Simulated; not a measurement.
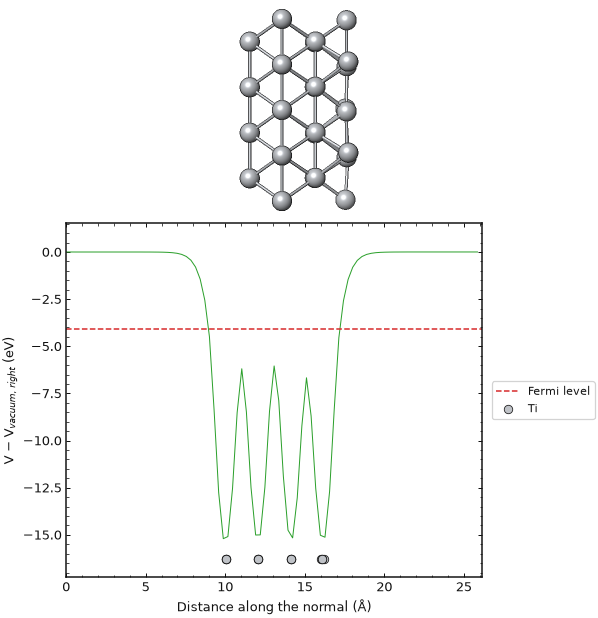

Plane-averaged electrostatic potential energy of an electron across the slab; circles at the bottom mark the heights of the atoms. The structure is drawn too.

Structure: a (100) slab cut from Ti (Fm-3m), 16 atoms in the cell, the slab at its places in the relaxed adsorbed structure.

Method: DFT PBE+D3(BJ), scalar-relativistic, plane waves, PAW, no spin polarisation, 4×4×1 k mesh, Gaussian smearing of 0.1 eV.

Q: What is the work function?

A: The work function is 4.10 eV, the same on both faces. The two vacuum levels agree, so the slab has no net dipole along its normal.

Q: How thick are slab and vacuum?

A: The outermost atoms are 6.2 Å apart, which leaves 20.0 Å of vacuum in a cell 26.1 Å high.

The atoms aren't at rest in this cell (largest force 0.7 eV/Å), so the relaxed material can differ.

Timing: the PBE+D3(BJ) single point behind this (16 atoms in its input) needed 29 s of wall time on 4 threads of Intel Xeon at 2.7 GHz, with a peak memory of 2.2 GiB. The host was shared, and the program was a development build.
